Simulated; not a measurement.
# The crystal structure of TaCuN₂

TaCuN₂ (space group R3̄m, No. 166); a = 3.122 Å and c = 17.342 Å. This is the relaxed structure, by PBEsol.

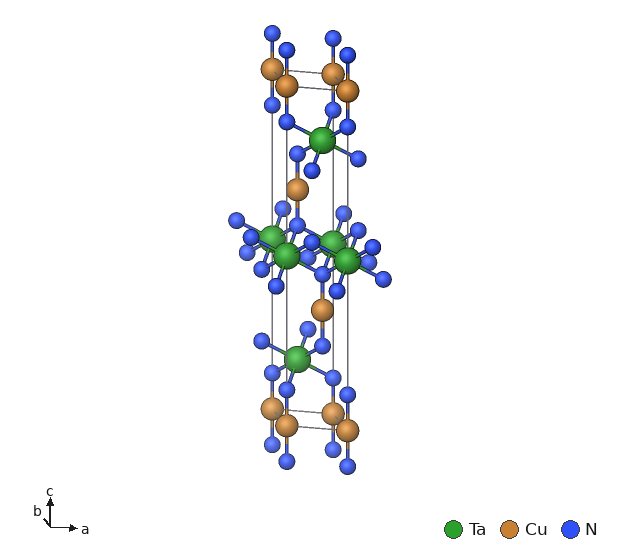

Thin lines mark the conventional cell. Atoms beyond the cell are drawn where they complete the neighbours of those inside.

Around each Ta lie six N, at the corners of a distorted octahedron, 2.09 Å away. Around each Cu lie two N, in a straight line, 1.83 Å away. The TaN₆ octahedra share edges with one another. Each N is bound to one Cu and three Ta. The bonds link all atoms into one three-dimensional net.

With 3 formula units in a cell of 146.3 Å³ the density is 9.28 g/cm³.

Run time: 27 s on 4 threads of Arm Neoverse V2, shared host (cell relaxation, PBEsol, TaCuN2, 4 atoms, k-mesh 15×15×15, cutoff 420 eV).
